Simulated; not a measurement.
# BAs: which phonons feel the volume

BAs in the cubic space group F4̄3m, a = 4.732 Å. Phonons computed with LDA by density-functional perturbation theory on 4 × 4 × 4 wavevectors.

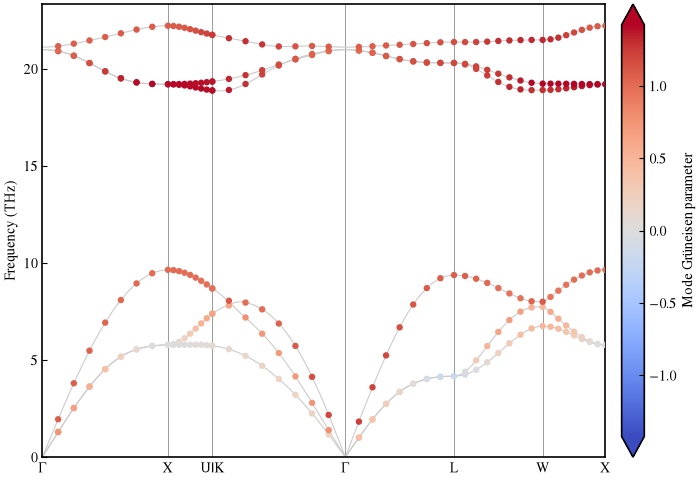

The Grüneisen parameter of a mode, −d ln ω / d ln V, tells how its frequency responds to a change of volume; here it comes from phonons at 98.5 and 101.5 % of the volume. Apart from Γ itself it runs on this path from −0.18 (at L, 4.17 THz) to 1.46 (at W, 19.23 THz). 5 % of the points are negative: these modes stiffen as the crystal expands, and where they dominate, at low temperature, they can make it contract on heating.

Cost of the run (DFPT phonons, LDA, BAs, 2 atoms, k-mesh 12×12×12, cutoff 420 eV, q-mesh 4×4×4): 1.7 min of wall time on 4 threads of Arm Neoverse V2, shared host.
